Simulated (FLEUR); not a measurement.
# NaCrO2: parallel and opposed starts, part 2 of 2

A self-consistent run ends on one state, which hangs on the start. Several orders of NaCrO2 are started in FLEUR and their energies compared.

FLEUR MaX-R8.1; PBEsol with U = 4.4 eV, J = 0.9 eV on Cr d; all-electron FLAPW, Dirac cores, scalar-relativistic bands.

So far, largest spin moment in the muffin-tin sphere (μB): step 2 (run 1 (ferro +)) 2.83.

## (3) Start 2: antiferro q=(1/2,1/2,1/2) +-

Another pattern of signs weighs the neighbour shells otherwise.

The cell is doubled to 8 atoms to hold this order. The mesh is halved along the doubled vector, so that both cells sample the same points. The k list default-1 (kpts.xml, not shown) is a Γ-centred 4×8×8 mesh.

Input file inp.xml:

```
<?xml version="1.0" encoding="UTF-8" standalone="no"?>
<fleurInput fleurInputVersion="0.39">
   <comment>
      NaCrO2
   </comment>
   <calculationSetup>
      <cutoffs Kmax="4.4" Gmax="13.2" GmaxXC="13.2" numbands="0"/>
      <scfLoop itmax="130" minDistance="0.0001" maxIterBroyd="15" imix="Anderson" alpha="0.05" precondParam="0.0" spinf="2.0" sdNocoIR="T"/>
      <coreElectrons ctail="T" frcor="F" kcrel="0" coretail_lmax="0"/>
      <xcFunctional name="PBEs" relativisticCorrections="F"/>
      <magnetism jspins="2"/>
      <soc l_soc="F" theta="0.0" phi="0.0" spav="F"/>
      <expertModes spex="0" secvar="F"/>
      <geometryOptimization l_f="F" forcealpha="1.0" forcemix="BFGS" epsdisp="0.00001" epsforce="0.00001"/>
      <ldaU l_linMix="F" mixParam="0.05" spinf="1.0"/>
   </calculationSetup>
   <cell>
      <bzIntegration valenceElectrons="70.0" mode="hist" fermiSmearingEnergy="0.00293995">
         <kPointListSelection listName="default-1"/>
         <xi:include xmlns:xi="http://www.w3.org/2001/XInclude" href="kpts.xml"> </xi:include>
      </bzIntegration>
      <xi:include xmlns:xi="http://www.w3.org/2001/XInclude" href="sym.xml"> </xi:include>
      <bulkLattice scale="1.0">
         <bravaisMatrix>
            <row-1>    5.6172112228285913     3.2430986639203123    20.1134890188531976</row-1>
            <row-2>   -0.0000002141626617     3.2430986573062706    20.1134889601205096</row-2>
            <row-3>    2.8086055100777321    -1.6215491422505506    20.1134890190043762</row-3>
         </bravaisMatrix>
      </bulkLattice>
   </cell>
   <atomSpecies>
      <species name="Sodium (Na)" element="Na" atomicNumber="11">
         <mtSphere radius="2.8" gridPoints="925" logIncrement="0.012"/>
         <atomicCutoffs lmax="10" lnonsphr="8"/>
         <electronConfig flipSpins="F">
            <coreConfig>(1s1/2)</coreConfig>
            <valenceConfig>(2s1/2) (2p1/2) (2p3/2) (3s1/2)</valenceConfig>
            <stateOccupation state="(3s1/2)" spinUp="0.500000" spinDown="0.500000"/>
         </electronConfig>
         <energyParameters s="3" p="3" d="3" f="4"/>
         <lo type="SCLO" l="0" n="2" eDeriv="0"/>
         <lo type="SCLO" l="1" n="2" eDeriv="0"/>
      </species>
      <species name="Chromium (3.000" element="Cr" atomicNumber="24">
         <mtSphere radius="2.37" gridPoints="783" logIncrement="0.015"/>
         <atomicCutoffs lmax="8" lnonsphr="6"/>
         <electronConfig flipSpins="F">
            <coreConfig>(1s1/2) (2s1/2) (2p1/2) (2p3/2)</coreConfig>
            <valenceConfig>(3s1/2) (3p1/2) (3p3/2) (4s1/2) (3d3/2) (3d5/2)</valenceConfig>
            <stateOccupation state="(4s1/2)" spinUp="0.5" spinDown="0.5"/>
            <stateOccupation state="(3d3/2)" spinUp="1.0" spinDown="1.0"/>
            <stateOccupation state="(3d5/2)" spinUp="3.0" spinDown="0.0"/>
         </electronConfig>
         <energyParameters s="4" p="4" d="3" f="4"/>
         <ldaU l="2" U="4.4" J="0.9" l_amf="F"/>
         <lo type="SCLO" l="0" n="3" eDeriv="0"/>
         <lo type="SCLO" l="1" n="3" eDeriv="0"/>
      </species>
      <species name="Chromium (-3.000" element="Cr" atomicNumber="24">
         <mtSphere radius="2.37" gridPoints="783" logIncrement="0.015"/>
         <atomicCutoffs lmax="8" lnonsphr="6"/>
         <electronConfig flipSpins="F">
            <coreConfig>(1s1/2) (2s1/2) (2p1/2) (2p3/2)</coreConfig>
            <valenceConfig>(3s1/2) (3p1/2) (3p3/2) (4s1/2) (3d3/2) (3d5/2)</valenceConfig>
            <stateOccupation state="(4s1/2)" spinUp="0.5" spinDown="0.5"/>
            <stateOccupation state="(3d3/2)" spinUp="1.0" spinDown="1.0"/>
            <stateOccupation state="(3d5/2)" spinUp="0.0" spinDown="3.0"/>
         </electronConfig>
         <energyParameters s="4" p="4" d="3" f="4"/>
         <ldaU l="2" U="4.4" J="0.9" l_amf="F"/>
         <lo type="SCLO" l="0" n="3" eDeriv="0"/>
         <lo type="SCLO" l="1" n="3" eDeriv="0"/>
      </species>
      <species name="Oxygen (O)" element="O" atomicNumber="8">
         <mtSphere radius="1.34" gridPoints="443" logIncrement="0.024"/>
         <atomicCutoffs lmax="6" lnonsphr="4"/>
         <electronConfig flipSpins="F">
            <coreConfig>(1s1/2)</coreConfig>
            <valenceConfig>(2s1/2) (2p1/2) (2p3/2)</valenceConfig>
            <stateOccupation state="(2p1/2)" spinUp="0.666667" spinDown="0.666667"/>
            <stateOccupation state="(2p3/2)" spinUp="1.333333" spinDown="1.333333"/>
         </electronConfig>
         <energyParameters s="2" p="2" d="3" f="4"/>
      </species>
   </atomSpecies>
   <atomGroups>
      <atomGroup species="Sodium (Na)">
         <relPos label="                   1">-1.000/4.000 1.000/2.000 1.000/2.000</relPos>
         <relPos label="                   2">1.000/4.000 1.000/2.000 1.000/2.000</relPos>
         <force calculate="T" relaxXYZ="TTT"/>
      </atomGroup>
      <atomGroup species="Chromium (3.000">
         <relPos label="                   3">.0000000000 .0000000000 .0000000000</relPos>
         <force calculate="T" relaxXYZ="TTT"/>
      </atomGroup>
      <atomGroup species="Chromium (-3.000">
         <relPos label="                   4">1.000/2.000 .0000000000 .0000000000</relPos>
         <force calculate="T" relaxXYZ="TTT"/>
      </atomGroup>
      <atomGroup species="Oxygen (O)">
         <relPos label="                   5">-.1335981400 .2671962800 .2671962800</relPos>
         <relPos label="                   8">.1335981400 -.2671962800 -.2671962800</relPos>
         <force calculate="T" relaxXYZ="TTT"/>
      </atomGroup>
      <atomGroup species="Oxygen (O)">
         <relPos label="                   6">.3664018600 .2671962800 .2671962800</relPos>
         <relPos label="                   7">-.3664018600 -.2671962800 -.2671962800</relPos>
         <force calculate="T" relaxXYZ="TTT"/>
      </atomGroup>
   </atomGroups>
   <output dos="F" band="F" slice="F">
      <bandDOS minEnergy="-.5*Htr" maxEnergy="0.5*Htr" sigma="0.015" storeEVData="T"/>
      <plotting iplot="0" polar="F">
         <plot TwoD="T" vec1="  1.0  0.0  0.0" vec2="  0.0  1.0  0.0" vec3="  0.0  0.0  1.0" zero="  0.0  0.0  0.0" file="plot"/>
      </plotting>
      <moessbauerParams electricFieldGradient="F" isomerShift="F" coreHyperfine="F" valenceHyperfine="F"/>
   </output>
</fleurInput>
```

Input file crystal.txt:

```
NaCrO2
&input film=F cartesian=F /
2.97250016799  1.71617390568  10.64360002067
-0.00000011333  1.71617390218  10.64359998959
1.48625003037  -0.85808685245  10.64360002075
1.8897261246
1.0 1.0 1.0

8
11 0.75000000000  0.50000000000  0.50000000000
11 0.25000000000  0.50000000000  0.50000000000
24 0.00000000000  0.00000000000  0.00000000000 : 3.000
24 0.50000000000  0.00000000000  0.00000000000 : -3.000
8 0.86640186000  0.26719628000  0.26719628000
8 0.36640186000  0.26719628000  0.26719628000
8 0.63359814000  0.73280372000  0.73280372000
8 0.13359814000  0.73280372000  0.73280372000

&kpt div1=4 div2=8 div3=8 gamma=T /
```

The run is started by

```sh
OMP_NUM_THREADS=1 inpgen -f crystal.txt > inpgen.log  # inp.xml is then edited as shown
OMP_NUM_THREADS=1 mpirun -n 4 fleur_MPI > fleur.log
```

The log of the run:

```text
[banner, memory and clock lines left out]
Welcome to FLEUR        (www.flapw.de)
      MaX-Release 8.1          (www.max-centre.eu)

 ========== k-point set info ==========
 Selected k-point list: default-1
 k-point list type: mesh
 0 x 0 x 0
 Number of k points: 80

 ------------Calculation Setup---------------------------
 Number of PE/node        :            4
 Number of OMP-threads    :            1
 k-points in parallel     :            4
 pe's per k-point         :            1
 No of k-point loops      :           20
 Eigenvalue solver        :       lapack
 Number of basis functions:          850
 Approximate size of matrices (H+S) per k-point:         0.011 GB
 no density matrix found ... skipping LDA+U
 Reset of history
 Iteration:     1   Distance:      38.94466825 me/bohr^3
 Iteration:     2   Distance:      33.70111251 me/bohr^3
 Iteration:     3   Distance:      28.92620172 me/bohr^3
 Iteration:     4   Distance:      14.63203882 me/bohr^3
 Iteration:     5   Distance:      17.93884316 me/bohr^3
 Iteration:     6   Distance:       2.77482051 me/bohr^3
 Iteration:     7   Distance:       2.60181885 me/bohr^3
 Iteration:     8   Distance:       2.08614527 me/bohr^3
 Iteration:     9   Distance:       1.09293227 me/bohr^3
 Iteration:    10   Distance:       0.25892944 me/bohr^3
 Iteration:    11   Distance:       0.19123791 me/bohr^3
 Iteration:    12   Distance:       0.25225094 me/bohr^3
 Iteration:    13   Distance:       0.13007218 me/bohr^3
 Iteration:    14   Distance:       0.08741292 me/bohr^3
 Iteration:    15   Distance:       0.00908801 me/bohr^3
 Iteration:    16   Distance:       0.00762664 me/bohr^3
 Iteration:    17   Distance:       0.00685752 me/bohr^3
 Iteration:    18   Distance:       0.00266614 me/bohr^3
 Iteration:    19   Distance:       0.00149521 me/bohr^3
 Iteration:    20   Distance:       0.00077082 me/bohr^3
 Iteration:    21   Distance:       0.00017429 me/bohr^3
 Iteration:    22   Distance:       0.00021997 me/bohr^3
 Iteration:    23   Distance:       0.00006404 me/bohr^3

 ********************************************************************
 Run finished successfully
 Stop message:
   all done
 ********************************************************************

--- out.xml (last complete iteration) ---
<iteration numberForCurrentRun="   23" overallNumber="   23">
         [... left out ...]
         <bandgap value="3.6986429335" units="eV"/>
         <sumValenceSingleParticleEnergies value="-21.2642112156" units="Htr"/>
         <FermiEnergy value="0.4599912639" units="Htr"/>
         <valenceDensity>
            <mtCharges spin="1">
               <mtCharge atomType="1" total="4.4268756" s="1.1010795" p="3.1456323" d="0.1113517" f="0.0439929"/>
               <mtCharge atomType="2" total="7.8378448" s="1.1587100" p="3.2167540" d="3.3740837" f="0.0646378"/>
               <mtCharge atomType="3" total="5.0043506" s="1.1349112" p="3.1965019" d="0.5875720" f="0.0612458"/>
               <mtCharge atomType="4" total="2.1264697" s="0.6576471" p="1.4675803" d="0.0011184" f="0.0000971"/>
               <mtCharge atomType="5" total="2.1436199" s="0.6568434" p="1.4837424" d="0.0026204" f="0.0003461"/>
            </mtCharges>
            <mtCharges spin="2">
               <mtCharge atomType="1" total="4.4268756" s="1.1010795" p="3.1456323" d="0.1113517" f="0.0439929"/>
               <mtCharge atomType="2" total="5.0043506" s="1.1349112" p="3.1965019" d="0.5875720" f="0.0612458"/>
               <mtCharge atomType="3" total="7.8378448" s="1.1587100" p="3.2167540" d="3.3740837" f="0.0646378"/>
               <mtCharge atomType="4" total="2.1436199" s="0.6568434" p="1.4837424" d="0.0026204" f="0.0003461"/>
               <mtCharge atomType="5" total="2.1264697" s="0.6576471" p="1.4675803" d="0.0011184" f="0.0000971"/>
            </mtCharges>
            <spinDependentCharge spin="1" total="35.0000000" interstitial="4.7638744" mtSpheres="30.2361256"/>
            <spinDependentCharge spin="2" total="35.0000000" interstitial="4.7638744" mtSpheres="30.2361256"/>
            <totalCharge value="70.0000000000"/>
         </valenceDensity>
         [... left out ...]
         <magneticMomentsInMTSpheres units="muBohr">
            <globalMagMoment atomType="1" vec="0.00000   0.00000   0.00000"/>
            <localMagMoment atomType="1" vec="0.00000   0.00000   0.00000"/>
            <globalMagMoment atomType="2" vec="0.00000   0.00000   2.83349"/>
            <localMagMoment atomType="2" vec="0.00000   0.00000   2.83349"/>
            <globalMagMoment atomType="3" vec="0.00000   0.00000  -2.83349"/>
            <localMagMoment atomType="3" vec="0.00000   0.00000  -2.83349"/>
            <globalMagMoment atomType="4" vec="0.00000   0.00000  -0.01715"/>
            <localMagMoment atomType="4" vec="0.00000   0.00000  -0.01715"/>
            <globalMagMoment atomType="5" vec="0.00000   0.00000   0.01715"/>
            <localMagMoment atomType="5" vec="0.00000   0.00000   0.01715"/>
         </magneticMomentsInMTSpheres>
         [... left out ...]
         <totalEnergy value="    -2723.9284873092" units="Htr">
            <sumOfEigenvalues value="    -1510.9746451985">
               <coreElectrons value="-1489.7104339829"/>
               <valenceElectrons value="-21.2642112156"/>
            </sumOfEigenvalues>
            <densityCoulombPotentialIntegral value="-4053.0051652634"/>
            <densityEffectivePotentialIntegral value="-4257.8141587964"/>
            <chargeDenXCDenIntegral value="-156.8123117154"/>
            <FockExchangeEnergyValence value="0.0000000000"/>
            <FockExchangeEnergyCore value="0.0000000000"/>
         [... left out ...]
            <dftUCorrection value="-0.3985360012"/>
            <tkbTimesEntropy value="0.0000000000"/>
            <freeEnergy value="-2723.9284873092"/>
            <extrapolationTo0K value="-2723.9284873092"/>
         </totalEnergy>
         [... left out ...]
         <ldaUDensityMatrixConvergence>
            <distance spin="1" distance="0.000001"/>
            <distance spin="2" distance="0.000001"/>
         </ldaUDensityMatrixConvergence>
         <densityConvergence units="me/bohr^3">
            <chargeDensity spin="1" distance="0.0000362909"/>
            <chargeDensity spin="2" distance="0.0000362870"/>
            <overallChargeDensity distance="0.0000640394"/>
            <spinDensity distance="0.0000341541"/>
         </densityConvergence>
      </iteration>
```

Run time: 5.1 min. Hardware: 4 MPI ranks of AMD EPYC 9R45, shared host; peak memory 0.99 GiB.

Spin moment in the muffin-tin sphere by atom:

```csv
atom,spin moment in the muffin-tin sphere (μB)
Na1,0.00
Na2,0.00
Cr3,2.83
Cr4,-2.83
O5,-0.02
O6,0.02
O7,0.02
O8,-0.02
```

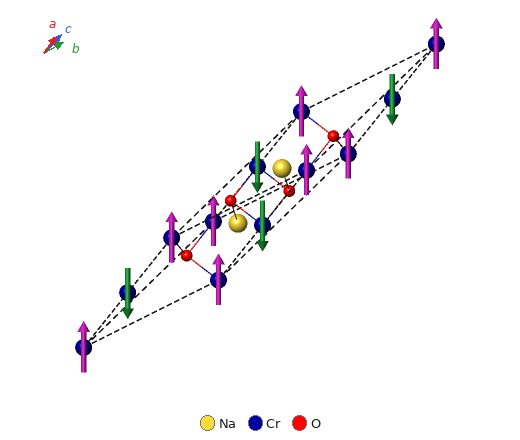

Spin moment in the muffin-tin sphere as arrows, the longest 2.83 μB. Up and down stand for the sign. Arrows give size and sign along the axis of quantisation, drawn up and down the page. The two directions have two colours. Bonds to atoms that aren't drawn are left out. Some periodic images of atoms are drawn too.

This step gave:

* free energy: -74121.8702 eV
* program's band gap on this mesh (in a metal only a level spacing): 3.699 eV
* magnetization: 0 μB
* final state: antiferromagnetic

It lies 0.115 meV a seeded atom under the first start, and its largest moment is 2.83 μB against 2.83 μB.

## (4) Run 3 (antiferro q=(0,0,1/2) +-)

An opposed order shows whether neighbours prefer unlike signs.

The cell is doubled to 8 atoms to hold this order. The mesh is halved along the doubled vector, so that both cells sample the same points. The k list default-1 (kpts.xml, not shown) is a Γ-centred 8×8×4 mesh.

inp.xml: that of step 3 with these lines changed.

```diff
@@ -24,5 +24,5 @@
          <bravaisMatrix>
-            <row-1>    5.6172112228285913     3.2430986639203123    20.1134890188531976</row-1>
-            <row-2>   -0.0000002141626617     3.2430986573062706    20.1134889601205096</row-2>
-            <row-3>    2.8086055100777321    -1.6215491422505506    20.1134890190043762</row-3>
+            <row-1>    2.8086054526867499     1.6215494210796402    10.0567444898962783</row-1>
+            <row-2>   -2.8086054526867499     1.6215494210796402    10.0567444898962783</row-2>
+            <row-3>    0.0000000000000000    -6.4861976843185607    20.1134889797925567</row-3>
          </bravaisMatrix>
@@ -87,4 +87,4 @@
       <atomGroup species="Sodium (Na)">
-         <relPos label="                   1">-1.000/4.000 1.000/2.000 1.000/2.000</relPos>
-         <relPos label="                   2">1.000/4.000 1.000/2.000 1.000/2.000</relPos>
+         <relPos label="                   1">1.000/2.000 1.000/2.000 1.000/4.000</relPos>
+         <relPos label="                   2">1.000/2.000 1.000/2.000 -1.000/4.000</relPos>
          <force calculate="T" relaxXYZ="TTT"/>
@@ -96,3 +96,3 @@
       <atomGroup species="Chromium (-3.000">
-         <relPos label="                   4">1.000/2.000 .0000000000 .0000000000</relPos>
+         <relPos label="                   4">.0000000000 .0000000000 1.000/2.000</relPos>
          <force calculate="T" relaxXYZ="TTT"/>
@@ -100,4 +100,4 @@
       <atomGroup species="Oxygen (O)">
-         <relPos label="                   5">-.1335981400 .2671962800 .2671962800</relPos>
-         <relPos label="                   8">.1335981400 -.2671962800 -.2671962800</relPos>
+         <relPos label="                   5">.2671962800 .2671962800 .1335981400</relPos>
+         <relPos label="                   8">-.2671962800 -.2671962800 -.1335981400</relPos>
          <force calculate="T" relaxXYZ="TTT"/>
@@ -105,4 +105,4 @@
       <atomGroup species="Oxygen (O)">
-         <relPos label="                   6">.3664018600 .2671962800 .2671962800</relPos>
-         <relPos label="                   7">-.3664018600 -.2671962800 -.2671962800</relPos>
+         <relPos label="                   6">.2671962800 .2671962800 -.3664018600</relPos>
+         <relPos label="                   7">-.2671962800 -.2671962800 .3664018600</relPos>
          <force calculate="T" relaxXYZ="TTT"/>
```

Input file crystal.txt:

```
NaCrO2
&input film=F cartesian=F /
1.48625000000  0.85808700000  5.32180000000
-1.48625000000  0.85808700000  5.32180000000
0.00000000000  -3.43234800000  10.64360000000
1.8897261246
1.0 1.0 1.0

8
11 0.50000000000  0.50000000000  0.25000000000
11 0.50000000000  0.50000000000  0.75000000000
24 0.00000000000  0.00000000000  0.00000000000 : 3.000
24 0.00000000000  0.00000000000  0.50000000000 : -3.000
8 0.26719628000  0.26719628000  0.13359814000
8 0.26719628000  0.26719628000  0.63359814000
8 0.73280372000  0.73280372000  0.36640186000
8 0.73280372000  0.73280372000  0.86640186000

&kpt div1=8 div2=8 div3=4 gamma=T /
```

The log of the run:

```text
[banner, memory and clock lines left out]
Welcome to FLEUR        (www.flapw.de)
      MaX-Release 8.1          (www.max-centre.eu)

 ========== k-point set info ==========
 Selected k-point list: default-1
 k-point list type: mesh
 0 x 0 x 0
 Number of k points: 80

 [... set-up left out ...]
 no density matrix found ... skipping LDA+U
 Reset of history
 Iteration:     1   Distance:      39.44245382 me/bohr^3
 Iteration:     2   Distance:      33.92786779 me/bohr^3
 Iteration:     3   Distance:      29.05154366 me/bohr^3
 Iteration:     4   Distance:      15.26380008 me/bohr^3
[...]
[... left out ...]
            <freeEnergy value="-2723.9299424037"/>
            <extrapolationTo0K value="-2723.9299424037"/>
         </totalEnergy>
         [... left out ...]
         <ldaUDensityMatrixConvergence>
            <distance spin="1" distance="0.000004"/>
            <distance spin="2" distance="0.000004"/>
         </ldaUDensityMatrixConvergence>
         <densityConvergence units="me/bohr^3">
            <chargeDensity spin="1" distance="0.0000394106"/>
            <chargeDensity spin="2" distance="0.0000393728"/>
            <overallChargeDensity distance="0.0000713346"/>
            <spinDensity distance="0.0000334394"/>
         </densityConvergence>
      </iteration>
```

Run time: 3 min. Hardware: 4 MPI ranks; peak memory 0.77 GiB.

Spin moment in the muffin-tin sphere by atom:

| atom | spin moment in the muffin-tin sphere (μB) |
| --- | --- |
| Na1 | 0.00 |
| Na2 | 0.00 |
| Cr3 | 2.78 |
| Cr4 | -2.78 |
| O5 | 0.01 |
| O6 | -0.01 |
| O7 | -0.01 |
| O8 | 0.01 |

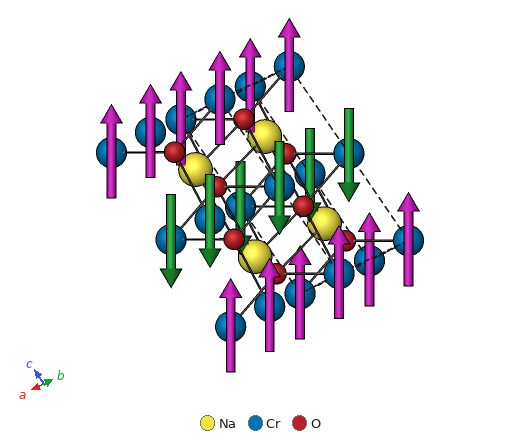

Spin moment in the muffin-tin sphere as arrows, the longest 2.78 μB. Up and down stand for the sign. Arrows give size and sign along the axis of quantisation, drawn up and down the page. The two directions have two colours. Bonds to atoms that aren't drawn are left out. 2×1×1 cells are drawn. Some periodic images of atoms are drawn too.

Read from the output:

| Item | Value |
| --- | --- |
| free energy | -74121.9098 eV |
| program's band gap on this mesh (in a metal only a level spacing) | 3.695 eV |
| magnetization | 0 μB |
| final state | antiferromagnetic |

It lies 19.9 meV a seeded atom under the first start, and its largest moment is 2.78 μB against 2.83 μB.

## (5) The states side by side

Free energies are divided by the number of seeded atoms, so that cells of unlike size compare. Wavevectors q in the names are fractions of the primitive cell's reciprocal vectors.

Orders:

| start | final state | typed order kept | energy over the lowest (meV a seeded atom) | largest sphere moment (μB) | net moment (μB a primitive cell) | mesh matched | CPU time (s) |
| --- | --- | --- | --- | --- | --- | --- | --- |
| ferro + | ferromagnetic | yes | 19.91 | 2.834 | 3 | yes | 146.2 |
| antiferro q=(1/2,1/2,1/2) +- | antiferromagnetic | yes | 19.8 | 2.833 | 0 | yes | 1223 |
| antiferro q=(0,0,1/2) +- | antiferromagnetic | yes | 0 | 2.784 | 0 | yes | 709 |

## (6) Results

```json
{
 "lowest state found": "antiferromagnetic (typed antiferro q=(0,0,1/2) +-)",
 "largest site spin moment": "2.78 μB",
 "next finished state": "antiferromagnetic, 19.8 meV a seeded atom higher"
}
```

What this shows: The lowest state found is antiferromagnetic, reached from the start antiferro q=(0,0,1/2) +-, with moments up to 2.78 μB. The next finished state costs 20 meV a seeded atom. Only 3 starts were tried; other patterns of signs, canted and longer-period orders were not.

[Logs and program files are shortened in this print: banners, set-up blocks, solver, clock and traceback lines can be left out without a mark of their own.]

[Logs are printed without paths, hosts, clocks, repeated set-up lines and the standing remarks that a program may print on its own settings, such as how far it seeks lower states.]

[Hosts, paths, dates, database ids (printed as entryN), source tags and the programs' standing remarks are cut or masked in the printed files.]

[Where a cell is said to come from a database of computed structures, the database is the Materials Project.]
